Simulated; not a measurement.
# LiAg (Pm-3m): phonons and vibrational spectra, part 2 of 2

Wanted: phonon frequencies of LiAg (Pm-3m) and what follows from them.

DFT PBEsol, scalar-relativistic, plane waves, PAW; PAW set soft_1.

So far. Step 3 (Tight relaxation): The forces vanish by symmetry and the pressure is -0.001 GPa, within the tolerances set. The cell now holds 15.04 Å³/atom. Step 4 (Linear response at the zone centre): Before it was imposed, the acoustic sum rule was missed by 3.4e-5 eV/Å². Small misses are needed for a sound result but don't prove that mesh and cutoff are converged. The lowest optical mode is real, 338 cm⁻¹. The relaxed cell has a = 3.110 Å (conventional setting).

## 5. Phonons on a q mesh

Stability and thermal properties need the whole zone. Linear response on a 4×4×4 q mesh gives force constants as far as a supercell of that size would.

Contents of input.yaml:

```yaml
crystal:
  lattice:
    - [3.1100846828, 0.0, 0.0]
    - [0.0, 3.1100846828, 0.0]
    - [0.0, 0.0, 3.1100846828]
  atoms:
    - { symbol: Li, position: [0.0, 0.0, 0.0] }
    - { symbol: Ag, position: [0.5, 0.5, 0.5] }
kpoints:
  mp_grid: { grid: [16, 16, 16] }
hamiltonian:
  xc: pbesol
  pseudopotentials: { kind: paw, paw: { folder: soft_1 }, xc_functional: pbe }
scf:
  occupations: { method: methfessel_paxton, width: 0.2 }
output:
  eigenvalues: true
phonons:
  method: dfpt
  qmesh: [4, 4, 4]
  temperatures: { t_max: 1000, t_step: 50 }
  qpath:
    path:
      - [[0.0, 0.0, 0.0], [0.0, 0.5, 0.0], [0.5, 0.5, 0.0], [0.0, 0.0, 0.0], [0.5, 0.5, 0.5], [0.0, 0.5, 0.0]]
      - [[0.5, 0.5, 0.5], [0.5, 0.5, 0.0]]
    npoints: 10
```

On the command line:

```
$ dft run input.yaml --threads 4 --pin off --max-ram 10240MiB --backend cpu --events-out ev --progress --plain --runs-dir out
```

Numbers of over 12 decimals in the logs are rounded to 6 here.

What it wrote:

```text
[...]
Crystal: 2 atoms, lattice volume = 30.083 Å³
Basis set: ecut = 420 eV, 619 PW (Γ), exchange–correlation on 48×48×48 points (8 copies of the dense FFT grid, shifted against one another)
Bands: 15, of which v1, the nominal top of the filled ones, is band 11 counted from 1 (10 counted from 0)
Symmetry: 48 space group operations
k-points: 165 of 4096
[...]
SCF iter   1: F=—  HF=-7726.710372 eV  |F-HF|=—  |Δ(HF+E_count)|=         —  Δρ=1.04e-1  dr2=4.38e0  ethr=3.10e-3  ⟨swp⟩=4.1  Hψ=10909  notcnv=0
[...]
SCF iter   9: F=-7725.675251 eV  HF=-7725.675251 eV  |F-HF|=0.00e0  |Δ(HF+E_count)|=  5.09e-11  S|Δr|=    0.00e0  Δρ=6.70e-8  dr2=1.84e-12  ethr=1.00e-12  ⟨swp⟩=5.5  Hψ=9964  notcnv=0
SCF 1 converged in 9 iterations: F = -7725.675251 eV  dr2 = 1.84e-12
[...]
SCF iter   2: F=-7725.675251 eV  HF=-7725.675251 eV  |F-HF|=3.64e-12  |Δ(HF+E_count)|=  1.67e-10  S|Δr|=    0.00e0  Δρ=1.25e-7  dr2=3.99e-12  ethr=1.00e-12  ⟨swp⟩=5.1  Hψ=9457  notcnv=0
SCF 2 converged in 2 iterations: F = -7725.675251 eV  dr2 = 3.99e-12
phonons: the bands overlap, so this run is a metal and interpolates without the dipole-dipole term. If the crystal is really an insulator or semiconductor, its LO-TO splitting is missing
NSCF: frozen V_eff on 165 k-points
WARN: eigensolver did not converge in 3 slots of this pass, the one above among them; of largest residual over every band (k=110): 1 band(s) unlocked (lowest unlocked band 14, counted from 0; max residual 2.77e-4 eV among the unlocked bands, 2.77e-4 eV over every band); of lowest unlocked band (k=82): band 14
[...]
DFPT response loops at q = (0, 0, 0) (fractional): preconditioner auto → Kerker (q_TF=auto, 2.590 Å⁻¹) (partly filled bands, converged f_vac=0.000); β = 1.00, the filter's whole step (`scf.mixing.beta` (0.50) is not read by the response loops under this deck's `scf.mixing.preconditioner`; to damp them name `kerker` or `kerker_dos`, under which they read `scf.mixing.beta`, and type it under 1.00, their step now; both keys bind the ground state too); Broyden in place of MSR1
[...]
SCF converged after 9 iterations
[...]
Free energy (F): -7725.675251 eV
[...]
Internal energy: -7725.674559 eV  (E = F + TS)
E sigma→0 (E₀):  -7725.675078 eV
Entropy (-TS):   -0.000692 eV (-0.346 meV/atom)
Fermi energy:    10.764764 eV
[...]
--- Band table (eV; the first three rows and the last of 165) ---
  k-point 0: bands = [... 7 lower, 5.3032, 6.8579, 6.8579, 6.8579, 17.8077, 17.8077, 17.8077, 22.7367]
  k-point 1: bands = [... 7 lower, 5.3331, 6.8333, 6.8333, 6.8599, 17.3714, 17.9014, 17.9014, 22.7271]
  k-point 2: bands = [... 7 lower, 5.4383, 6.7643, 6.7643, 6.8658, 16.3686, 18.1778, 18.1778, 22.6985]
  k-point 164: bands = [... 7 lower, 5.2967, 7.3970, 7.3970, 15.2270, 15.2270, 15.2270, 17.2994, 17.2994]
--- Phonons (Γ-DFPT): 2 representative perturbations + reference (Σ response iterations 6) ---
  ASR residual: 2.240e-5 → 0.000e0 eV/Å²; symmetrization residual: 3.344e-7 eV/Å²
  ASR residual per site (eV/Å²): 1.02e-5 2.24e-5
  Γ frequencies (cm⁻¹): 0.00 0.00 0.00 337.62 337.62 337.62
--- Phonons (arbitrary-q DFPT): 10 irreducible q on the 4×4×4 mesh ---
  q = [0.0000, 0.0000, 0.0000] (star 1, of the zone-centre solve; hermiticity 2.45e-7, symmetrization 1.77e-12): -0.00 -0.00 -0.00 337.62 337.62 337.62
  q = [0.0000, 0.0000, 0.2500] (star 6, 4 solved perturbations in 4032 linear systems a pass and spin channel, the states on 1296 of 4096 k-point pairs; hermiticity 2.09e-7, symmetrization 4.74e-12): 59.25 59.25 64.92 331.76 331.76 353.73
[...]
q = [0.0000, 0.2500, -0.5000] (star 12, 6 solved perturbations on 1296 of 4096 k-point pairs; hermiticity 4.75e-7, symmetrization 5.63e-14): 63.41 66.57 92.20 316.14 347.45 370.35
[...]
sum rule: each row above includes the acoustic sum rule's correction from the zone centre's row sums; it moved no ω² by more than (0.63 cm⁻¹)²
  mesh force constants: q→R imaginary residual 3.61e-18; ASR residual 2.240e-5 → 0.000e0 eV/Å²; symmetrization residual 3.109e-15 eV/Å²
  interpolated dispersion: 62 rows × 6 modes
  density of states and harmonic sums: on the 20×20×20 q-mesh, interpolated from the force constants of a 4×4×4 supercell (no non-analytic term)
  largest difference from the sums on the solved wave vectors: F 1.05e-2 eV, S 1.42e-5 and C_V 3.62e-6 eV/K
  zero-point energy: 0.077832 eV/cell   skipped modes (ω ≤ 0): 6, of them read as no rigid motion or as one in doubt: 3 (4.500e-3 modes/cell left out, lowest -8.75 cm⁻¹)   left out of the sums: 8.12e-4 of the cell's modes: C_V's classical limit lies that fraction below 3 k_B per atom; for a crystal, a wire or a layer, F and S can be off by more, and a phonons.interpolated_qmesh denser along its periods is the remedy for the sampling
```

Run time: 6.6 min. Hardware: 4 threads of Arm Neoverse V1, shared host; peak memory 2.3 GiB; 26 min of CPU time.

Numbers from this step:

* sum-rule residual before enforcement: 2.24e-5 eV/Å²
* lowest frequency on the path: -8.745 cm⁻¹
* highest frequency on the path or at a solved wavevector: 388.0 cm⁻¹
* lowest mode on the q mesh (acoustic modes at Γ apart): 22.4 cm⁻¹

Frequencies (cm⁻¹) solved at each irreducible wavevector; negative means imaginary. Frequencies by wavevector, by row:

```
q in reciprocal lattice units  star  mode 1  mode 2  mode 3  mode 4  mode 5  mode 6
                        0 0 0     1       0       0       0   337.6   337.6   337.6
                     0 0 0.25     6    59.2    59.2    64.9   331.8   331.8   353.7
                     0 0 -0.5     3    89.5    89.5    89.7   328.1   328.1   380.1
                  0 0.25 0.25    12    22.4    74.5    84.4   323.7     345   352.6
                  0 0.25 -0.5    12    63.4    66.6    92.2   316.1   347.4   370.4
                  0 -0.5 -0.5     3    40.6    40.6      94   291.9   359.3   359.3
               0.25 0.25 0.25     8    65.1    65.1    81.7   343.1   352.1   352.1
               0.25 0.25 -0.5    12    68.3    71.8    83.2   339.6     361   368.7
               0.25 -0.5 -0.5     6    74.7    74.7    88.7   352.7   376.6   376.6
               -0.5 -0.5 -0.5     1      90      90      90     388     388     388
```

Interpolated from a 4×4×4 q mesh. Phonon branches along the path, in cm⁻¹:

```
    point  branch 1  branch 2  branch 3  branch 4  branch 5  branch 6
        Γ         0         0         0       338       338       338
        X        90        90        90       328       328       380
        M        41        41        94       292       359       359
        Γ         0         0         0       338       338       338
        R        90        90        90       388       388       388
        X        90        90        90       328       328       380
jump to R        90        90        90       388       388       388
        M        41        41        94       292       359       359
```

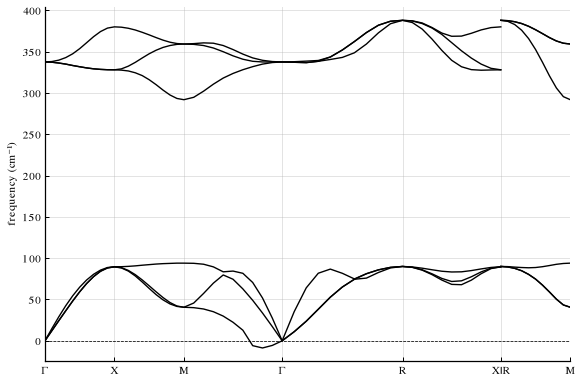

Phonon branches along the path.

The phonon density of states has structure finer than the step of the table below, so its rows give means over 25 cm⁻¹, whole bins alone (the curve runs from -7.5 to 388 cm⁻¹). Peaks (cm⁻¹: height): 87.5: 0.107, 332.5: 0.0555, 367.5: 0.0657.

Tetrahedra on a 20×20×20 mesh, mean over bins of 5 cm-1. Interpolated from a 4×4×4 q mesh. The phonon density of states by wavenumber; means over each step:

```
wavenumber (cm⁻¹)  phonon density of states (1/cm⁻¹/cell)
               25                                 0.00626
               50                                  0.0276
               75                                  0.0696
              100                                  0.0158
              125                                       0
              150                                       0
              175                                       0
              200                                       0
              225                                       0
              250                                       0
              275                                       0
              300                                 0.00311
              325                                  0.0357
              350                                  0.0468
              375                                  0.0340
```

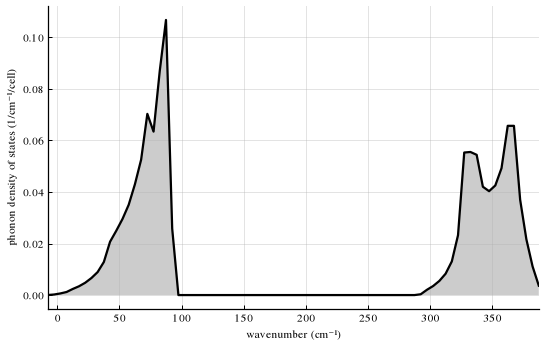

Phonon density of states, plotted against wavenumber.

The partial phonon density of states has structure finer than the step of the table below, so its rows give means over 25 cm⁻¹, whole bins alone (the curve runs from -18.8 to 409 cm⁻¹). Peaks (cm⁻¹: height): Ag 86.2: 0.0987; Li 331.3: 0.0538, 363.6: 0.0622.

Phonopy on the run's constants, 19x19x19 mesh, Gaussian sigma 3.1 cm-1. Interpolated from a 4×4×4 q mesh. Table of partial phonon density of states by wavenumber; means over each step; values in 1/cm⁻¹/cell:

```
wavenumber (cm⁻¹)       Ag       Li
                0   7.0e-4   4.4e-5
               25  0.00612   3.3e-4
               50   0.0264  0.00108
               75   0.0675  0.00103
              100   0.0168   3.4e-5
              125        0        0
              150        0        0
              175        0        0
              200        0        0
              225        0        0
              250        0        0
              275        0   6.3e-6
              300   6.7e-6  0.00333
              325   7.3e-4   0.0346
              350  0.00119   0.0459
              375   5.9e-4   0.0331
```

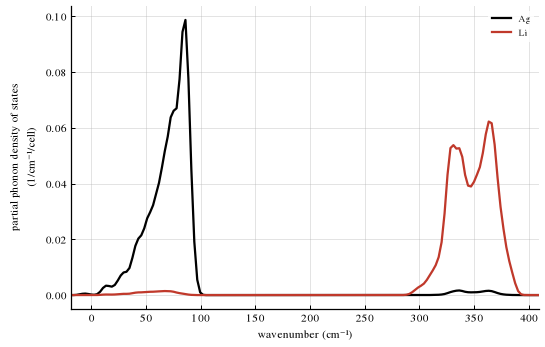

Partial phonon density of states, plotted against wavenumber.

Second derivatives of the energy by pair, one row for each kind of neighbour of each atom listed. Each entry sums the pair over the periodic images of the supercell that the q mesh stands for, and in a polar crystal it holds the long-range dipole part too. Force constants by pair, by row:

```
atom  neighbour  distance (Å)  third of the trace (eV/Å²)  along the pair's line (eV/Å²)
 Li1     itself             0                       3.047                              –
 Li1         Ag         2.693                     -0.3229                         -1.039
 Li1         Li          3.11                     -0.0679                        -0.2077
 Li1         Li         4.398                      0.0208                         0.0314
 Li1         Ag         5.157                     -0.0102                        -0.0312
 Li1         Li         5.387                     -0.0293                        -0.0773
 Li1         Li          6.22                    -9.00e-4                        -0.0112
 Li1         Ag         6.778                      0.0048                         0.0099
 Li1         Li         6.954                      0.0053                         0.0091
 Ag2     itself             0                       3.048                              –
 Ag2         Li         2.693                     -0.3229                         -1.039
 Ag2         Ag          3.11                     -0.0519                        -0.0393
 Ag2         Ag         4.398                     -0.0195                        -0.0685
 Ag2         Li         5.157                     -0.0102                        -0.0312
 Ag2         Ag         5.387                      0.0025                         0.0247
 Ag2         Ag          6.22                        0.05                         0.1595
 Ag2         Li         6.778                      0.0048                         0.0099
 Ag2         Ag         6.954                       0.005                         0.0058
```

Symmetry leaves 10 wavevectors to solve. The lowest mode among them, the acoustic zeros apart, lies at q = (0, 0.25, 0.25) and is real, 22.4 cm⁻¹. Between them the interpolated path dips to 9i cm⁻¹.

## 6. Another isotope, element Ag, natural mass 107.868 amu

An isotope changes the mass and not the force constants, so no new electronic calculation is needed; the shifts show which modes move this element.

The same force constants with the mass of Ag changed from 107.868 to 108.905 u (phonopy, no LO-TO term). Both lists are sorted by frequency; levels can cross, so a row need not hold one and the same mode. Modes under 3 cm⁻¹ are left out. Isotope shifts, by row:

```
          q  rank  natural mass (cm⁻¹)  changed mass (cm⁻¹)
      0 0 0     4                337.6                337.5
      0 0 0     5                337.6                337.5
      0 0 0     6                337.6                337.5
   0 0 0.25     1                59.25                58.98
   0 0 0.25     2                59.25                58.98
   0 0 0.25     3                64.92                64.61
   0 0 0.25     4                331.8                331.7
   0 0 0.25     5                331.8                331.7
   0 0 0.25     6                353.7                353.7
   0 0 -0.5     1                89.54                89.12
   0 0 -0.5     2                89.54                89.12
   0 0 -0.5     3                89.72                 89.3
   0 0 -0.5     4                328.1                328.1
   0 0 -0.5     5                328.1                328.1
   0 0 -0.5     6                380.1                380.1
0 0.25 0.25     1                 22.4                 22.3
0 0.25 0.25     2                 74.5                74.16
0 0.25 0.25     3                84.39                83.99
0 0.25 0.25     4                323.7                323.7
0 0.25 0.25     5                  345                344.9
0 0.25 0.25     6                352.6                352.6
```

A mode of this element alone would shift by -0.48 %. The highest zone-centre frequency without the field goes from 337.6 to 337.5 cm⁻¹ (-0.0 %). The product of the frequency ratios over all optical modes at Γ is 0.999; the product rule, (m/m′)^(3k/2) (M′/M)^(3/2) with k = 1 such atoms and M the mass of the cell, gives 0.999.

## 7. Another isotope, element Li, natural mass 6.94 amu

The same for Li, from 6.94 to 6.02 u.

A mode of this element alone would shift by +7.41 %. The highest zone-centre frequency without the field goes from 337.6 to 361.2 cm⁻¹ (+7.0 %). The product of the frequency ratios over all optical modes at Γ is 1.224; the product rule, (m/m′)^(3k/2) (M′/M)^(3/2) with k = 1 such atoms and M the mass of the cell, gives 1.224.

## 8. What came out

```yaml
space_group_after_relaxation_within_0p01_a: Pm-3m
volume_per_atom: 15.0 Å³
electronic_character: no gap on this mesh
highest_optical_mode_at_the_zone_centre_no_lo_to_term: 338 cm⁻¹
lowest_optical_zone_centre_mode: 338 cm⁻¹
lowest_mode_on_the_q_mesh_acoustic_modes_at_gamma_apart: 22.4 cm⁻¹
highest_frequency_on_the_path_or_at_a_solved_wavevector: 388 cm⁻¹
imaginary_modes_on_the_4x4x4_q_mesh: none
```

No mode is imaginary at the 10 irreducible wavevectors solved, but between them the interpolated path dips to 8.7i cm⁻¹, so stability is not settled. The optical modes at Γ form one degenerate level at 338 cm⁻¹. The highest mode in this list at Γ, 337.6 cm⁻¹, is mostly motion of Li (94 % of the kinetic energy). With no gap, or one that is small against the smearing, the frequencies hang on the k mesh and the smearing, most of all near Kohn anomalies. The PAW files were made for PBE and serve the other functionals too. A phonon run warned that its eigensolver left some bands unconverged in a pass. These are harmonic frequencies at zero temperature: anharmonic shifts, linewidths and thermal expansion are left out.

[Logs are printed without paths, hosts, clocks, repeated set-up lines and the standing remarks that a program may print on its own settings, such as how far it seeks lower states.]

[Hosts, paths, dates, database ids (printed as entryN), source tags and the programs' standing remarks are cut or masked in the printed files.]
